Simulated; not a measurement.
**SiH₃O (doublet): a spread of methods, bases and active spaces at distance Si1–O2 = 2.695 Å**

Aim: run SiH₃O (doublet) at one geometry under a spread of methods, basis sets, frozen cores, active spaces and options, and see what each costs and gives.

The runs use an electronic-structure code, Gaussian basis; the settings change from run to run.

## (1) What is computed

The geometry derives from a PBE0/def2-TZVP stationary point (not a proven minimum). One bond is set to the value named and the two fragments are kept rigid.

5 atoms, charge 0, spin multiplicity 2.

Atoms are counted from 1 here; the program's logs count them from 0.

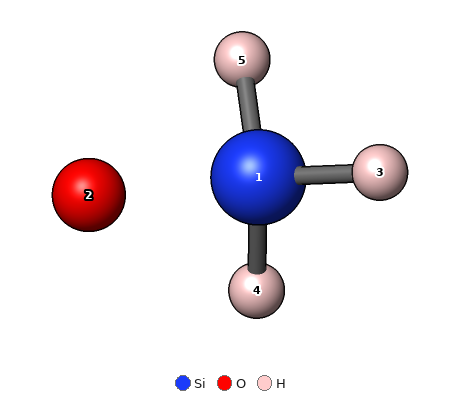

The geometry (silicon blue, oxygen red, hydrogen pink); atoms are numbered from 1 in the order of the file.

As a file:

```xyz
5

Si    0.0096    0.0000    0.8851
O    -0.0327    0.0000   -1.8095
H     1.4818   -0.0001    1.1355
H    -0.6147    1.2179    1.4624
H    -0.6148   -1.2179    1.4624
```

## (2) FCI states/STO-3G

Contents of in.yaml:

```yaml
crystal:
  periodic: [false, false, false]
  atoms:
    - {symbol: Si, position_ang: [0.009586, -0.000001, 0.885121]}
    - {symbol: O, position_ang: [-0.032722, 0.000003, -1.809547]}
    - {symbol: H, position_ang: [1.481795, -0.000114, 1.135527]}
    - {symbol: H, position_ang: [-0.614655, 1.217949, 1.462417]}
    - {symbol: H, position_ang: [-0.614843, -1.217855, 1.462417]}
basis:
  gaussian: {orbitals: STO-3G, point_charges: [{charge: -1.00, position_ang: [6.260, -0.890, 0.198]}]}
magnetization: {spin_polarized: false, initial_magnetization: 1}
correlation: {active_space: {window: {electrons: 13, orbitals: 11}, states: [{multiplicity: 2, weights: [1, 1, 1]}], fixed_orbitals: true}}
```

Started as:

```bash
$ dft run in.yaml --threads 1 --pin off --events-out ev --progress --plain --max-ram 2393MiB
```

What it wrote:

```text
Functional definition: HF
  name "HF"
  cite "Fock, Z. Phys. 61, 126 (1930) doi:10.1007/BF01340294"
  parent pbe
  exchange = exact_x
  correlation = 0
274 factors; integrals over basis functions are off by at most 4.2e-8 eV
mean field evaluation 1: about -9817.4045 eV, gradient 1.8e1 eV
mean field evaluation 2: about -9817.3994 eV, gradient 1.8e1 eV
mean field evaluation 4: about -9820.1111 eV, gradient 7.9e0 eV
mean field evaluation 8: about -9821.3202 eV, gradient 4.7e-2 eV
mean field evaluation 16: about -9821.5503 eV, gradient 9.0e-1 eV
mean field evaluation 32: about -9821.6029 eV, gradient 3.7e-1 eV
mean field evaluation 64: about -9822.1351 eV, gradient 2.2e-2 eV
mean field evaluation 96: about -9822.1138 eV, gradient 3.4e-4 eV
mean field evaluation 128: about -9822.1372 eV, gradient 2.4e-2 eV
mean field -9822.12806833 eV, -360.9565488337 hartree, gradient 1.1e-8 eV, S^2 0.750000; 15 other end points of the search recorded, 0 dependent functions left out
reference -9822.12806833 eV, -360.9565488337 hartree; 13, 12 occupied and 4, 5 virtual orbitals, 274 factors
state -9827.30842527 eV, -361.1469234397 hartree
state -9827.29417587 eV, -361.1463997841 hartree
state -9826.62371006 eV, -361.1217606200 hartree
Total energy: -9827.07543707 eV, -361.1383612813 hartree
```

Wall time 2.8 s (1 thread of Arm Neoverse V1, shared host).

## (3) MRCISD+Q(relaxed)(1,2)/6-31G

Contents of in.yaml:

```yaml
crystal:
  periodic: [false, false, false]
  atoms:
    - {symbol: Si, position_ang: [0.009586, -0.000001, 0.885121]}
    - {symbol: O, position_ang: [-0.032722, 0.000003, -1.809547]}
    - {symbol: H, position_ang: [1.481795, -0.000114, 1.135527]}
    - {symbol: H, position_ang: [-0.614655, 1.217949, 1.462417]}
    - {symbol: H, position_ang: [-0.614843, -1.217855, 1.462417]}
basis:
  gaussian: {orbitals: 6-31G}
magnetization: {spin_polarized: false, initial_magnetization: 1}
correlation: {method: fic_mrcisd_q_relaxed, electrons: valence, active_space: {window: {electrons: 1, orbitals: 2}}}
scf: {lower_state_search: full}
```

The command is unchanged.

What it wrote, shortened:

```text
Functional definition: HF
  name "HF"
  cite "Fock, Z. Phys. 61, 126 (1930) doi:10.1007/BF01340294"
  parent pbe
[...]
311 factors; integrals over basis functions are off by at most 1.9e-4 eV
[...]
mean field -9940.17254560 eV, -365.2946033597 hartree, gradient 2.7e-6 eV, S^2 0.750000; 16 other end points of the search recorded, 0 dependent functions left out
reference -9940.17254560 eV, -365.2946033597 hartree; 13, 12 occupied and 15, 16 virtual orbitals, 311 factors
state -9940.17254560 eV, -365.2946033597 hartree
contracted CI cycle   1: correlation 0.00000000 eV, 0.0000000000 hartree, residual 1.79e1 eV
contracted CI cycle   2: correlation -4.57101023 eV, -0.1679815276 hartree, residual 3.73e0 eV
contracted CI cycle   3: correlation -4.90823790 eV, -0.1803744160 hartree, residual 1.65e0 eV
contracted CI cycle   4: correlation -4.97988111 eV, -0.1830072555 hartree, residual 8.11e-1 eV
contracted CI cycle   5: correlation -4.99877431 eV, -0.1837015676 hartree, residual 3.42e-1 eV
contracted CI cycle   6: correlation -5.00165766 eV, -0.1838075288 hartree, residual 1.37e-1 eV
contracted CI cycle   7: correlation -5.00210357 eV, -0.1838239158 hartree, residual 4.88e-2 eV
contracted CI cycle   8: correlation -5.00215289 eV, -0.1838257282 hartree, residual 1.96e-2 eV
contracted CI cycle   9: correlation -5.00216363 eV, -0.1838261229 hartree, residual 7.56e-3 eV
contracted CI cycle  10: correlation -5.00216502 eV, -0.1838261738 hartree, residual 2.76e-3 eV
contracted CI cycle  11: correlation -5.00216521 eV, -0.1838261808 hartree, residual 9.99e-4 eV
contracted CI cycle  12: correlation -5.00216523 eV, -0.1838261817 hartree, residual 3.94e-4 eV
state -9940.17254560 eV, -365.2946033597 hartree; corrected -9945.91497871 eV, -365.5056338845 hartree
WARN: 1 active orbitals are nearly empty or full. The corrections depend on them more than the energy does, and are more stable in an active space without them
Total energy: -9945.91497871 eV, -365.5056338845 hartree
```

Wall time 2 s (1 thread of Arm Neoverse V1, shared host).

From the report: 2 determinants; active occupations 1.00, 0.00. The report marks this result as in doubt.

## (4) CCSD(T) on ROHF/cc-pVDZ

in.yaml, as its differences from that of step 3:

```diff
@@ -9,5 +9,5 @@
 basis:
-  gaussian: {orbitals: 6-31G}
+  gaussian: {orbitals: cc-pVDZ}
 magnetization: {spin_polarized: false, initial_magnetization: 1}
-correlation: {method: fic_mrcisd_q_relaxed, electrons: valence, active_space: {window: {electrons: 1, orbitals: 2}}}
+correlation: {method: ccsd_t, electrons: valence}
 scf: {lower_state_search: full}
```

The command is unchanged.

What it wrote, shortened:

```text
Functional definition: HF
  name "HF"
  cite "Fock, Z. Phys. 61, 126 (1930) doi:10.1007/BF01340294"
  parent pbe
[...]
440 factors; integrals over basis functions are off by at most 1.2e-3 eV
[...]
mean field -9942.16071494 eV, -365.3676672356 hartree, gradient 4.1e-6 eV, S^2 0.750000; 19 other end points of the search recorded, 0 dependent functions left out
[...]
determinant -9942.16071494 eV, -365.3676672356 hartree, with singles and doubles -9950.60509155 eV, -365.6779923522 hartree
determinant -9942.14785264 eV, -365.3671945548 hartree, with singles and doubles -9950.58969513 eV, -365.6774265440 hartree
determinant -9940.71161797 eV, -365.3144139042 hartree, with singles and doubles -9948.47873932 eV, -365.5998503488 hartree
determinant -9939.48244208 eV, -365.2692425233 hartree, with singles and doubles -9946.94528832 eV, -365.5434970641 hartree
[...]
determinant -9942.14785264 eV, -365.3671945548 hartree, with singles and doubles -9950.61687784 eV, -365.6784254902 hartree
determinant -9941.64934095 eV, -365.3488745880 hartree, with singles and doubles -9950.62315695 eV, -365.6786562433 hartree
determinant -9941.64934095 eV, -365.3488745880 hartree, with singles and doubles -9950.63390725 eV, -365.6790513094 hartree
unrestricted determinant -9943.66351553 eV, -365.4228941385 hartree, S^2 1.5566
6 core orbitals not correlated: weight in the atoms' cores, before any rotation towards them, 1.000 or more for the frozen orbitals, at most 0.000 for the correlated occupied ones
reference -9942.16071494 eV, -365.3676672356 hartree; 7, 6 occupied and 34, 35 virtual orbitals, 440 factors
second order -7.17312053 eV of doubles, -0.07701024 eV of singles
cycle   1  -8.47123541 eV  change    5.5e-6 eV  update   4.9e-6
perturbative correction -0.31596469 eV, -0.0116114884 hartree
Total energy: -9950.94791504 eV, -365.6905908831 hartree
```

Wall time 14 s (1 thread of Arm Neoverse V1, shared host).

From the report: correlation -8.7872 eV; T1 0.054; largest double amplitude 0.23.

## (5) HF/cc-pVDZ

in.yaml, as its differences from that of step 4:

```diff
@@ -10,4 +10,4 @@
   gaussian: {orbitals: cc-pVDZ}
-magnetization: {spin_polarized: false, initial_magnetization: 1}
-correlation: {method: ccsd_t, electrons: valence}
-scf: {lower_state_search: full}
+magnetization: {spin_polarized: true, initial_magnetization: 1}
+hamiltonian: {xc: hf}
+output: {forces: true, orbitals: {seedname: orbitals}}
```

The command is unchanged.

What it wrote, shortened:

```text
Functional definition: HF
  name "HF"
  cite "Fock, Z. Phys. 61, 126 (1930) doi:10.1007/BF01340294"
  parent pbe
[...]
440 factors; integrals over basis functions are off by at most 1.2e-3 eV
[...]
mean field -9943.66351553 eV, -365.4228941385 hartree, gradient 6.1e-6 eV, S^2 1.556566; 8 other end points of the search recorded, 0 dependent functions left out
[...]
reference -9943.66351553 eV, -365.4228941385 hartree; 13, 12 occupied and 34, 35 virtual orbitals, 440 factors
Total energy: -9943.66351553 eV, -365.4228941385 hartree
Atom 0 at     0.009586    -0.000001     0.885121 Å, force     0.197153    -0.000015    -0.218862 eV/Å
Atom 1 at    -0.032722     0.000003    -1.809547 Å, force    -0.016835     0.000001     0.513620 eV/Å
Atom 2 at     1.481795    -0.000114     1.135527 Å, force    -0.148620     0.000011    -0.082253 eV/Å
Atom 3 at    -0.614655     1.217949     1.462417 Å, force    -0.015847     0.021242    -0.106253 eV/Å
Atom 4 at    -0.614843    -1.217855     1.462417 Å, force    -0.015850    -0.021240    -0.106253 eV/Å
Dipole moment:    -0.011516     0.000001     0.138031 e Å
```

It took 2 s on 1 thread of Arm Neoverse V1, shared host.

From the report: ⟨S²⟩ of the determinant 1.557 (pure doublet: 0.75). The determinant is far from a pure spin state, so its energy mixes those of several spin states (harmless only where they are near-degenerate, as at dissociation).

## (6) BCCD on UHF/def2-SVP

in.yaml, as its differences from that of step 5:

```diff
@@ -9,5 +9,7 @@
 basis:
-  gaussian: {orbitals: cc-pVDZ}
+  gaussian: {orbitals: def2-SVP}
 magnetization: {spin_polarized: true, initial_magnetization: 1}
-hamiltonian: {xc: hf}
-output: {forces: true, orbitals: {seedname: orbitals}}
+hamiltonian: {pseudopotentials: {relativity: none}}
+correlation: {method: bccd, electrons: valence}
+accuracy: high
+output: {forces: true}
```

The command is unchanged.

What it wrote, shortened:

```text
Functional definition: HF
  name "HF"
  cite "Fock, Z. Phys. 61, 126 (1930) doi:10.1007/BF01340294"
  parent pbe
[...]
901 factors; integrals over basis functions are off by at most 3.2e-9 eV
[...]
mean field -9939.22027203 eV, -365.2596079517 hartree, gradient 2.7e-8 eV, S^2 1.554187; 26 other end points of the search recorded, 0 dependent functions left out
determinant -9939.22027203 eV, -365.2596079517 hartree, with singles and doubles -9946.15561163 eV, -365.5144769810 hartree
determinant -9939.21091632 eV, -365.2592641355 hartree, with singles and doubles -9946.14144593 eV, -365.5139564013 hartree
determinant -9938.44679694 eV, -365.2311832664 hartree, with singles and doubles -9944.98705605 eV, -365.4715333554 hartree
determinant -9938.36432538 eV, -365.2281524922 hartree, with singles and doubles -9945.77580157 eV, -365.5005192187 hartree
[...]
reference -9939.22027203 eV, -365.2596079517 hartree; 7, 6 occupied and 34, 35 virtual orbitals, 901 factors
second order -5.60333175 eV of doubles, -0.00000000 eV of singles
cycle   1  -7.02634721 eV  change   -2.7e-2 eV  update   5.4e-2
[...]
cycle  34  -6.97332452 eV  change   -1.3e-9 eV  update  7.9e-10
[...]
Total energy: -9946.19359655 eV, -365.5158729010 hartree
Atom 0 at     0.009586    -0.000001     0.885121 Å, force     0.334748    -0.000026    -1.451361 eV/Å
Atom 1 at    -0.032722     0.000003    -1.809547 Å, force    -0.039767     0.000003     2.225280 eV/Å
Atom 2 at     1.481795    -0.000114     1.135527 Å, force    -0.252192     0.000019    -0.176352 eV/Å
Atom 3 at    -0.614655     1.217949     1.462417 Å, force    -0.021397    -0.040128    -0.298784 eV/Å
Atom 4 at    -0.614843    -1.217855     1.462417 Å, force    -0.021391     0.040132    -0.298783 eV/Å
Dipole moment:    -0.013643     0.000001     0.479217 e Å
```

It took 43 s on 1 thread of Arm Neoverse V1, shared host.

From the report: ⟨S²⟩ of the determinant 1.554 (pure doublet: 0.75); correlation -6.9733 eV; largest double amplitude 0.19. The determinant is far from a pure spin state, so its energy mixes those of several spin states (harmless only where they are near-degenerate, as at dissociation).

## (7) CCSD on UHF/cc-pVDZ

in.yaml, as its differences from that of step 6:

```diff
@@ -9,7 +9,5 @@
 basis:
-  gaussian: {orbitals: def2-SVP}
+  gaussian: {orbitals: cc-pVDZ}
 magnetization: {spin_polarized: true, initial_magnetization: 1}
-hamiltonian: {pseudopotentials: {relativity: none}}
-correlation: {method: bccd, electrons: valence}
+correlation: {method: ccsd, electrons: all}
 accuracy: high
-output: {forces: true}
```

The command is unchanged.

What it wrote, shortened:

```text
Functional definition: HF
  name "HF"
  cite "Fock, Z. Phys. 61, 126 (1930) doi:10.1007/BF01340294"
  parent pbe
[...]
980 factors; integrals over basis functions are off by at most 3.7e-9 eV
[...]
mean field -9943.66360180 eV, -365.4228973087 hartree, gradient 1.9e-8 eV, S^2 1.556570; 26 other end points of the search recorded, 0 dependent functions left out
determinant -9943.66360180 eV, -365.4228973087 hartree, with singles and doubles -9950.86457444 eV, -365.6875281724 hartree
determinant -9943.65390476 eV, -365.4225409493 hartree, with singles and doubles -9950.84987670 eV, -365.6869880406 hartree
determinant -9942.89192548 eV, -365.3945387271 hartree, with singles and doubles -9949.71614329 eV, -365.6453241060 hartree
determinant -9942.81570607 eV, -365.3917377154 hartree, with singles and doubles -9950.48065006 eV, -365.6734192117 hartree
[...]
determinant -9943.65390476 eV, -365.4225409493 hartree, with singles and doubles -9950.91103141 eV, -365.6892354345 hartree
determinant -9942.81570607 eV, -365.3917377154 hartree, with singles and doubles -9950.67480191 eV, -365.6805541607 hartree
determinant -9942.80724787 eV, -365.3914268823 hartree, with singles and doubles -9950.65762084 eV, -365.6799227681 hartree
determinant -9942.21049752 eV, -365.3694967117 hartree, with singles and doubles -9950.81505247 eV, -365.6857082734 hartree
determinant -9942.22348636 eV, -365.3699740426 hartree, with singles and doubles -9950.79062729 eV, -365.6848106646 hartree
reference -9943.66360180 eV, -365.4228973087 hartree; 13, 12 occupied and 34, 35 virtual orbitals, 980 factors
second order -5.86704366 eV of doubles, -0.00000000 eV of singles
cycle   1  -7.26323792 eV  change    3.9e-7 eV  update   2.2e-6
[...]
cycle  20  -7.26323394 eV  change  -8.4e-10 eV  update   1.6e-9
Total energy: -9950.92683574 eV, -365.6898162329 hartree
```

Run time: 80 s. Hardware: 1 thread of Arm Neoverse V1, shared host.

From the report: ⟨S²⟩ of the determinant 1.557 (pure doublet: 0.75); correlation -7.2632 eV; T1 0.039; largest double amplitude 0.15. The determinant is far from a pure spin state, so its energy mixes those of several spin states (harmless only where they are near-degenerate, as at dissociation).

## (8) The runs in one table

Where basis and cores are those of an earlier UCCSDT(Q)/cc-pVDZ run (-9951.0277 eV), and the state is the same kind, the miss against it is given. † marks a result that the program doubts.

```tsv
level	correlated	functions	energy (eV)	from UCCSDT(Q) (meV)	time
FCI states/STO-3G (several states, beside a point charge)	outside noble gas	17	-9827.0754		2.8 s
MRCISD+Q(relaxed)(1,2)/6-31G †	valence	28	-9945.9150		2 s
CCSD(T) on ROHF/cc-pVDZ	valence	47	-9950.9479	79.8	14 s
HF/cc-pVDZ		47	-9943.6635	7364.2	2 s
BCCD on UHF/def2-SVP	valence	47	-9946.1936		43 s
CCSD on UHF/cc-pVDZ	all	47	-9950.9268		80 s
```

## (9) What came out

| quantity | value |
| --- | --- |
| runs | 6 |
| quickest | HF/cc-pVDZ, 2 s |
| slowest | CCSD on UHF/cc-pVDZ, 80 s |

**Reading.** Total energies in different bases, with other cores or another treatment of relativity can't be set against each other. CCSD on UHF/cc-pVDZ took 40 times as long as HF/cc-pVDZ; the jobs differ in more than the method. Hartree-Fock, CASSCF and CASCI lack dynamic correlation by design, so their misses are mostly that.
